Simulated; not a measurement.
# Moving the knobs of a GW run on AlAs (F-43m)

A base run on AlAs (F-43m), then changed inputs.

Program: an electronic-structure code. Level of theory: G0W0 on PBE, plane waves, PAW; PAW set soft_1. Results are calculated unless marked as measured.

### Step 1. Starting point

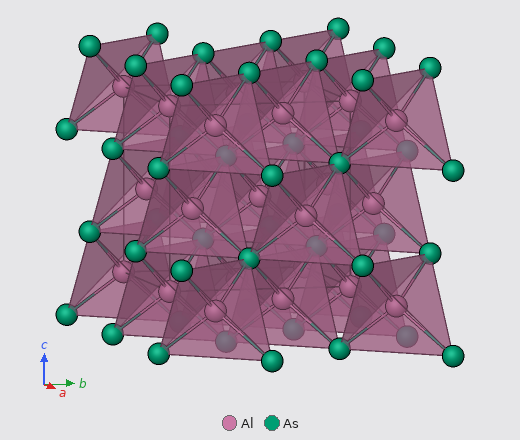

The starting structure, seen slightly off an axis (aluminium pink, arsenic teal). 2×1×1 cells are drawn. This picture shows the conventional cell, with its axes. Some periodic images of atoms are drawn too.

The cell and positions come from the Crystallography Open Database and are kept as given unless a step says otherwise.

### Step 2. The base run: 6×6×6 mesh, 102 empty bands, screening to 100 eV, PAW set soft_1 files

Now the one-shot GW correction: screening in the RPA, then the self-energy of the levels asked for. This step takes PAW set soft_1 files.

input.yaml

```yaml
crystal:
  lattice:
    - [0.0, 2.8304, 2.8304]
    - [2.8304, 0.0, 2.8304]
    - [2.8304, 2.8304, 0.0]
  atoms:
    - { symbol: Al, position: [0.0, 0.0, 0.0] }
    - { symbol: As, position: [0.25, 0.25, 0.25] }
kpoints:
  mp_grid: { grid: [6, 6, 6] }
hamiltonian:
  xc: pbe
  pseudopotentials: { kind: paw, paw: { folder: soft_1 } }
scf:
  occupations: { method: fixed }
gw:
  n_empty_bands: 102
  ecut_chi: 100
  qp_bands: [v2, c2]
  qp_kpoints: band_edges
  screening: { model: contour_deformation }
```

On the command line:

```
$ dft run input.yaml --threads 3 --pin off --max-ram 92160MiB --backend cuda --events-out ev --progress --plain --runs-dir out --devices 1 --max-vram 13GiB
```

Numbers of over 12 decimals in the logs are rounded to 6 here.

The log of the run:

```text
GPUs: using 1 of 1 available (devices: 1).
Engine: dft, x86_64-unknown-linux-gnu
Pseudopotentials: kind: paw
Pseudopotential: Al, paw, valence charge 3, recommended cutoff 420 eV (normal), soft_1/Al.paw
Pseudopotential: As, paw, valence charge 15, recommended cutoff 420 eV (normal), soft_1/As.paw
Functional definition: PBE
  parameter kappa = 0.804
  parameter beta = 0.066725
  exchange = pbe_x(kappa = kappa, mu = beta*pi^2/3)
  correlation = pbe_c(beta = beta)
device memory: the entry about to start is reckoned to put 0.5 GiB on a device that reports 36.3 GiB free (of which the cap on the GPU budget leaves the run 13.0 GiB)
GPU FFT provider: cuFFT
GPU libraries: cuBLAS 13.8.2, cuFFT 12.4.0, cuSOLVER 12.3.4
Crystal: 2 atoms, lattice volume = 45.350 Å³
Basis set: ecut = 420 eV, 893 PW (Γ)
Bands: 13, of which v1, the nominal top of the filled ones, is band 9 counted from 1 (8 counted from 0)
Symmetry: 24 space group operations
Space group: F-43m (ITA 216), of the structure as read, at distance tolerance 3.6e-5 Å
k-points: 16 of 216 (time reversal used)
Non-local potential: Al, projectors of the file, l = 0: 2, l = 1: 2, l = 2: 1
Non-local potential: As, projectors of the file, l = 0: 2, l = 1: 2, l = 2: 3, l = 3: 1
PAW form: soft (Blöchl's): semilocal exchange-correlation on the pseudo side does not see the compensation charge
PAW one-centre angular grid: Al, 110 points (default); XC on 64 Gauss nodes
PAW one-centre angular grid: As, 590 points (default); XC on 64 Gauss nodes
Initial density: superposition of atomic densities (chi_scale 0.1, normalization cell, long waves kept (reshape's long-wave potential 0.00 eV rms))
Initial wavefunctions: pseudopotential atomic-orbital guess
GPU buffer pool allocated for 19683 grid points (all kernels)
GPU transforms: local potential and band sums: pruned to the plane-wave sphere, on 25×27×27
Functional: x = pbe(κ = 0.804, μ = 0.219515), c = pbe(β = 0.066725)
SCF iter   1: F=—  HF=-5394.730708 eV  |F-HF|=—  |Δ(HF+E_count)|=         —  Δρ=3.67e-2  dr2=6.87e-1  ethr=3.10e-3  ⟨swp⟩=4.0  Hψ=1075  notcnv=0  defer=24
preconditioner: auto → none  [insulator: Δε(μ)=1.808 eV  Ē_g=10.100 eV  n_scr=14 (ndim 8)  ℏωp=15.6 eV  f_vac=0.000  ε∞_Penn≈3.4]
SCF iter   2: F=—  HF=-5394.611257 eV  |F-HF|=—  |Δ(HF+E_count)|=   1.19e-1  Δρ=1.68e-2  dr2=9.56e-2  ethr=3.10e-3  ⟨swp⟩=2.1  Hψ=382  notcnv=0  defer=25
SCF iter   3: F=—  HF=-5394.602256 eV  |F-HF|=—  |Δ(HF+E_count)|=   9.00e-3  Δρ=4.20e-3  dr2=9.15e-3  ethr=5.31e-4  ⟨swp⟩=3.0  Hψ=390  notcnv=0  defer=26
SCF iter   4: F=—  HF=-5394.599574 eV  |F-HF|=—  |Δ(HF+E_count)|=   2.68e-3  Δρ=8.35e-4  dr2=1.65e-4  ethr=5.08e-5  ⟨swp⟩=2.0  Hψ=389  notcnv=0  defer=27
[...]
E_nonlocal   = -383.160172
  E_hartree    = 1295.267474
  E_xc         = -108.382181
  E_vxc        = -103.297438  (∫ρ·V_xc dr)
  E_paw        = -2482.983106  (= ΣΔE_a)
  E_vpaw       = -115.932888  (= ΣTr[D̂ρ^β])
  E_aug_tail   = -0.000005  (compensation charges beyond the density's cutoff)
  E_ewald      = -1456.336059
  E_smearing   = -0.000000  (= −TS)
  E_closure    = 0.000000  (closes the sum)
  Σ components = -5394.599630   (vs F -5394.599630, Δ=0.00e0)
--- Band table (eV; the first three rows and the last of 16) ---
  k-point 0: bands = [... 5 lower, -5.7466, 6.1150, 6.1150, 6.1150, 8.1705, 10.4150, 10.4150, 10.4150]
  k-point 1: bands = [... 5 lower, -5.4790, 4.0229, 5.8533, 5.8533, 8.9453, 10.8499, 10.8499, 11.3152]
  k-point 2: bands = [... 5 lower, -4.8022, 1.6315, 5.4545, 5.4545, 8.4900, 10.9857, 10.9857, 13.6177]
  k-point 15: bands = [... 5 lower, -3.7596, 0.9326, 3.1876, 3.4353, 9.2899, 10.2371, 13.2428, 13.9531]
--- G₀W₀: contour deformation, 7 samples at zero and on the imaginary axis and 2 off it, 216 q-points, 102 empty bands' worth ---
  eigenvalues of the whole cell's RPA ε∞ on this k-mesh (on a slab, of 1 + 4πα/V) = 10.1287, 10.1287, 10.1287; static W/v taken at q = 0 is 0.098730
  bands read: the sum over 111 bands ends inside a degenerate multiplet in 4 slots, whose members it reads at an even weight; the widest, k=0: bands 110 to 112 (counted from 1) at 2/3 each
  gw.qp_kpoints: band_edges: 9 of 16 stored k-points solved, in 1 pass; an edge of the gap read off the rows below is read off those points alone
    valence top: of the k-points left out ik 7 came nearest to being solved in a further pass, in band 9 (counted from 1, as in the quasiparticle table): it holds the edge there only if its correction is more favourable than any solved in that band by at least 0.877 eV; those differ by 0.113 eV
    conduction bottom: of the k-points left out ik 10 came nearest to being solved in a further pass, in band 10 (counted from 1, as in the quasiparticle table): it holds the edge there only if its correction is more favourable than any solved in that band by at least 0.657 eV; those differ by 0.406 eV
    ik  band        ε_KS         Σx   Σc(E_QP)       V_xc       Z   E_QP_lin       E_QP  E_QP is
     0     8      6.1150   -15.7604     1.2617   -13.9383  0.7703     5.5510     5.5545  root
     0     9      6.1150   -15.7604     1.2617   -13.9383  0.7703     5.5510     5.5545  root
     0    10      8.1705    -9.6608    -3.7830   -13.8774  0.7832     8.6061     8.6040  root
     0    11     10.4150    -6.6754    -4.2802   -11.2063  0.7642    10.6667    10.6657  root
     1     8      5.8533   -15.6525     1.3309   -13.7492  0.7680     5.2771     5.2810  root
     1     9      5.8533   -15.6525     1.3309   -13.7492  0.7680     5.2771     5.2810  root
     1    10      8.9453    -8.5108    -3.8966   -12.7489  0.7780     9.2883     9.2868  root
     1    11     10.8499    -6.6583    -4.4215   -11.3340  0.7580    11.1053    11.1041  root
[...]
12     8      3.9487   -15.3626     2.0720   -12.6169  0.7459     3.2665     3.2750  root
    12     9      3.9487   -15.3626     2.0720   -12.6169  0.7459     3.2665     3.2750  root
    12    10      7.5569    -5.5225    -3.5796    -9.1299  0.7895     7.5848     7.5848  root
    12    11      8.4168    -6.5275    -3.6609   -10.3137  0.7861     8.5422     8.5420  root
[key lines of the parts left out:]
SCF converged after 7 iterations
Free energy (F): -5394.599630 eV
Fermi energy:    6.114961 eV
```

Run time: 17 s. Hardware: 1 × NVIDIA H100 80GB HBM3 (shared by 6 runs) with 3 threads of AMD EPYC 7R13 (Zen 3), shared host; peak memory 1.1 GiB.

Numbers from this step:

| Property | Result |
| --- | --- |
| bands summed | 111 |
| RPA ε∞ on this mesh (eigenvalues) | 10.13, 10.13, 10.13 |
| plane waves in the screening matrix | 113 |
| q-points in the mesh | 216 |
| G0W0 gap on the mesh | 2.030 eV |
| k of the valence top | 0, 0, 0 |
| k of the conduction bottom | 0, -0.5, -0.5 |
| starting gap on the mesh | 1.442 eV |
| Z at the valence top | 0.7703 |
| Z at the conduction bottom | 0.7895 |
| least direct G0W0 gap on the computed points | 3.049 eV |

The gap on the mesh goes from 1.44 eV to 2.03 eV, a correction of +0.59 eV. Between the two edge states, bare exchange in place of the xc potential would open the gap by 5.43 eV, and correlation takes back 4.84 eV.

### Step 3. Variant: potentials

Other atomic data (norm-conserving) test the pseudisation: the cutoff goes from 420 to 1142.88 eV, with the same valence electrons.

This step: G0W0 on PBE, plane waves, norm-conserving pseudopotentials.

input.yaml: that of step 2 with these lines changed.

```diff
@@ -12,3 +12,3 @@
   xc: pbe
-  pseudopotentials: { kind: paw, paw: { folder: soft_1 } }
+  pseudopotentials: { kind: nc }
 scf:
```

The log of the run:

```text
GPUs: using 1 of 1 available (devices: 1).
[...]
GPU FFT provider: cuFFT
GPU libraries: cuBLAS 13.8.2, cuFFT 12.4.0, cuSOLVER 12.3.4
Crystal: 2 atoms, lattice volume = 45.350 Å³
Basis set: ecut = 1142.878222 eV, 3943 PW (Γ)
Bands: 13, of which v1, the nominal top of the filled ones, is band 9 counted from 1 (8 counted from 0)
Symmetry: 24 space group operations
[...]
k-points: 16 of 216 (time reversal used)
[...]
GPU buffer pool allocated for 91125 grid points (all kernels)
[...]
SCF iter   1: F=—  HF=-3054.596803 eV  |F-HF|=—  |Δ(HF+E_count)|=         —  Δρ=3.70e-2  dr2=6.54e-1  ethr=3.10e-3  ⟨swp⟩=5.3  Hψ=1106  notcnv=0  defer=27
[...]
SCF iter   6: F=-3054.465655 eV  HF=-3054.465655 eV  |F-HF|=6.02e-9  |Δ(HF+E_count)|=   1.67e-6  Δρ=1.08e-5  dr2=3.81e-8  ethr=5.56e-10  ⟨swp⟩=6.8  Hψ=1087  notcnv=0
SCF 1 converged in 6 iterations: F = -3054.465655 eV  dr2 = 3.81e-8
[...]
0     8      6.5027   -15.7411     1.2594   -13.9377  0.7702     5.9553     5.9586  root
     0     9      6.5027   -15.7411     1.2594   -13.9377  0.7702     5.9553     5.9586  root
     0    10      8.5457    -9.6570    -3.7727   -13.8862  0.7832     9.0045     9.0022  root
     0    11     10.7979    -6.6969    -4.2820   -11.2373  0.7643    11.0574    11.0562  root
     1     8      6.2401   -15.6319     1.3290   -13.7458  0.7680     5.6794     5.6831  root
     1     9      6.2401   -15.6319     1.3290   -13.7458  0.7680     5.6794     5.6831  root
     1    10      9.3229    -8.5144    -3.8905   -12.7632  0.7780     9.6828     9.6812  root
     1    11     11.2341    -6.6804    -4.4241   -11.3679  0.7580    11.4987    11.4975  root
[...]
12     8      4.3320   -15.3325     2.0720   -12.5985  0.7458     3.6618     3.6701  root
    12     9      4.3320   -15.3325     2.0720   -12.5985  0.7458     3.6618     3.6701  root
    12    10      7.9421    -5.5230    -3.5821    -9.1438  0.7894     7.9808     7.9808  root
    12    11      8.8023    -6.5146    -3.6641   -10.3186  0.7861     8.9424     8.9421  root
[key lines of the parts left out:]
SCF converged after 6 iterations
Free energy (F): -3054.465655 eV
Fermi energy:    6.502730 eV
```

Wall time 18 s (1 × NVIDIA H100 80GB HBM3 (shared by 6 runs) with 3 threads); peak memory 1.2 GiB; 21 s of CPU time.

The G0W0 gap on the mesh is 2.022 eV.

Against the base:

```tsv
setting	base	variant
files	PAW set soft_1	norm-conserving
```

```tsv
quantity	variant	base
starting gap on the mesh	1.439	1.442
G0W0 gap on the mesh	2.022	2.030
least direct G0W0 gap on the computed points	3.044	3.049
Z at the valence top	0.770	0.770
Z at the conduction bottom	0.789	0.789
```

### Step 4. Variant: potentials

This step: G0W0 on PBE, plane waves, PAW.

input.yaml: that of step 3 with these lines changed.

```diff
@@ -12,3 +12,3 @@
   xc: pbe
-  pseudopotentials: { kind: nc }
+  pseudopotentials: { kind: paw, source: dft }
 scf:
```

The log of the run:

```text
GPUs: using 1 of 1 available (devices: 1).
[...]
GPU FFT provider: cuFFT
GPU libraries: cuBLAS 13.8.2, cuFFT 12.4.0, cuSOLVER 12.3.4
Crystal: 2 atoms, lattice volume = 45.350 Å³
Basis set: ecut = 900 eV, 2733 PW (Γ)
Bands: 17, of which v1, the nominal top of the filled ones, is band 13 counted from 1 (12 counted from 0)
Symmetry: 24 space group operations
[...]
k-points: 16 of 216 (time reversal used)
[...]
GPU buffer pool allocated for 64000 grid points (all kernels)
[...]
SCF iter   1: F=—  HF=-7288.387857 eV  |F-HF|=—  |Δ(HF+E_count)|=         —  Δρ=4.43e-2  dr2=6.52e-1  ethr=3.10e-3  ⟨swp⟩=5.0  Hψ=1274  notcnv=0  defer=22
[...]
SCF iter   7: F=-7288.219298 eV  HF=-7288.219298 eV  |F-HF|=1.95e-9  |Δ(HF+E_count)|=   3.09e-7  Δρ=3.99e-6  dr2=5.76e-9  ethr=3.85e-10  ⟨swp⟩=6.9  Hψ=1409  notcnv=0
SCF 1 converged in 7 iterations: F = -7288.219298 eV  dr2 = 5.76e-9
[...]
0    12      7.0865   -15.7615     1.2487   -13.9475  0.7712     6.5176     6.5212  root
     0    13      7.0865   -15.7615     1.2487   -13.9475  0.7712     6.5176     6.5212  root
     0    14      9.1382    -9.6198    -3.8282   -13.8349  0.7844     9.5268     9.5252  root
     0    15     11.3818    -6.6908    -4.3172   -11.2256  0.7657    11.6002    11.5994  root
     1    12      6.8240   -15.6559     1.3174   -13.7597  0.7690     6.2412     6.2451  root
     1    13      6.8240   -15.6559     1.3174   -13.7597  0.7690     6.2412     6.2451  root
     1    14      9.9122    -8.4870    -3.9398   -12.7267  0.7792    10.2133    10.2122  root
     1    15     11.8182    -6.6708    -4.4576   -11.3519  0.7596    12.0425    12.0416  root
[...]
12    12      4.9163   -15.3786     2.0597   -12.6350  0.7470     4.2236     4.2324  root
    12    13      4.9163   -15.3786     2.0597   -12.6350  0.7470     4.2236     4.2324  root
    12    14      8.5262    -5.5285    -3.6014    -9.1426  0.7904     8.5390     8.5390  root
    12    15      9.3861    -6.5086    -3.7048   -10.3078  0.7871     9.4806     9.4804  root
[key lines of the parts left out:]
SCF converged after 7 iterations
Free energy (F): -7288.219298 eV
Fermi energy:    7.086507 eV
```

Elapsed: 32 s, on 1 × NVIDIA H100 80GB HBM3 (shared by 6 runs) with 3 threads; peak memory 1.1 GiB.

The G0W0 gap on the mesh is 2.018 eV.

Against the base:

```tsv
setting	base	variant
files	PAW set soft_1	hard PAW
```

```tsv
quantity	variant	base
starting gap on the mesh	1.440	1.442
G0W0 gap on the mesh	2.018	2.030
least direct G0W0 gap on the computed points	3.004	3.049
Z at the valence top	0.771	0.770
Z at the conduction bottom	0.790	0.789
```

### Step 5. Variant: frequency model

A plasmon pole stands in for the full frequency dependence of the screening; this run shows what that costs in accuracy.

This step: G0W0 on PBE, plane waves, PAW; PAW set soft_1.

input.yaml, the sections that differ from step 4:

```yaml
hamiltonian:
  xc: pbe
  pseudopotentials: { kind: paw, paw: { folder: soft_1 } }
gw:
  n_empty_bands: 102
  ecut_chi: 100
  qp_bands: [v2, c2]
  qp_kpoints: band_edges
  screening: { model: godby_needs }
# crystal, kpoints, scf: as in step 4
```

The log of the run:

```text
GPUs: using 1 of 1 available (devices: 1).
[...]
GPU FFT provider: cuFFT
GPU libraries: cuBLAS 13.8.2, cuFFT 12.4.0, cuSOLVER 12.3.4
Crystal: 2 atoms, lattice volume = 45.350 Å³
Basis set: ecut = 420 eV, 893 PW (Γ)
Bands: 13, of which v1, the nominal top of the filled ones, is band 9 counted from 1 (8 counted from 0)
Symmetry: 24 space group operations
[...]
k-points: 16 of 216 (time reversal used)
[...]
GPU buffer pool allocated for 19683 grid points (all kernels)
[...]
SCF iter   1: F=—  HF=-5394.730708 eV  |F-HF|=—  |Δ(HF+E_count)|=         —  Δρ=3.67e-2  dr2=6.87e-1  ethr=3.10e-3  ⟨swp⟩=4.0  Hψ=1075  notcnv=0  defer=24
[...]
SCF iter   7: F=-5394.599630 eV  HF=-5394.599630 eV  |F-HF|=4.75e-10  |Δ(HF+E_count)|=   1.85e-7  Δρ=1.63e-6  dr2=1.32e-9  ethr=5.56e-10  ⟨swp⟩=4.6  Hψ=893  notcnv=0
SCF 1 converged in 7 iterations: F = -5394.599630 eV  dr2 = 1.32e-9
[...]
0     8      6.1150   -15.7604     1.2827   -13.9383  0.7812     5.5737     5.5756  root
     0     9      6.1150   -15.7604     1.2827   -13.9383  0.7812     5.5737     5.5756  root
     0    10      8.1705    -9.6608    -3.7750   -13.8774  0.7925     8.6134     8.6120  root
     0    11     10.4150    -6.6754    -4.2804   -11.2063  0.7817    10.6662    10.6655  root
     1     8      5.8533   -15.6525     1.3475   -13.7492  0.7798     5.2955     5.2976  root
     1     9      5.8533   -15.6525     1.3475   -13.7492  0.7798     5.2955     5.2976  root
     1    10      8.9453    -8.5108    -3.8944   -12.7489  0.7892     9.2899     9.2890  root
     1    11     10.8499    -6.6583    -4.4115   -11.3340  0.7790    11.1148    11.1141  root
[...]
12     8      3.9487   -15.3626     2.0488   -12.6169  0.7673     3.2476     3.2518  root
    12     9      3.9487   -15.3626     2.0488   -12.6169  0.7673     3.2476     3.2518  root
    12    10      7.5569    -5.5225    -3.6032    -9.1299  0.7990     7.5611     7.5611  root
    12    11      8.4168    -6.5275    -3.6793   -10.3137  0.7961     8.5238     8.5237  root
[key lines of the parts left out:]
SCF converged after 7 iterations
Free energy (F): -5394.599630 eV
Fermi energy:    6.114961 eV
```

It took 11 s on 1 × NVIDIA H100 80GB HBM3 (shared by 6 runs) with 3 threads; peak memory 1.2 GiB.

The G0W0 gap on the mesh is 1.985 eV.

Against the base:

```tsv
setting	base	variant
frequency model	contour deformation	plasmon pole
```

```tsv
quantity	variant	base
starting gap on the mesh	1.442	1.442
G0W0 gap on the mesh	1.985	2.030
least direct G0W0 gap on the computed points	3.036	3.049
Z at the valence top	0.781	0.770
Z at the conduction bottom	0.799	0.789
```

### Step 6. What came out

- base: 2.03 eV, 17 s
- potentials: 2.02 eV, 18 s
- potentials: 2.02 eV, 32 s
- frequency model: 1.99 eV, 11 s

Potentials: the gap moves by −0.01 eV (the plane-wave cutoff goes from 420 to 1142.88 eV). Potentials: the gap moves by −0.01 eV (the plane-wave cutoff goes from 420 to 900 eV). Frequency model: the gap moves by −0.04 eV. All runs here use a coarse mesh and modest cutoffs; they test settings and are not final values. The many-body steps are scalar-relativistic: spin-orbit coupling is not in them.

[Paths, hosts, dates, memory and timing lines, banners, echoed tables and standing remarks are left out of the program output.]

[Logs are printed without paths, hosts, clocks, repeated set-up lines and the standing remarks that a program may print on its own settings, such as how far it seeks lower states.]

[Runs of the session that timed out or met a known fault of the program may be left out.]

[Cells called generated may have been cut or substituted from an entry of the Crystallography Open Database or the Materials Project.]

[Hosts, paths, dates, database ids (printed as entryN), source tags and the programs' standing remarks are cut or masked in the printed files.]
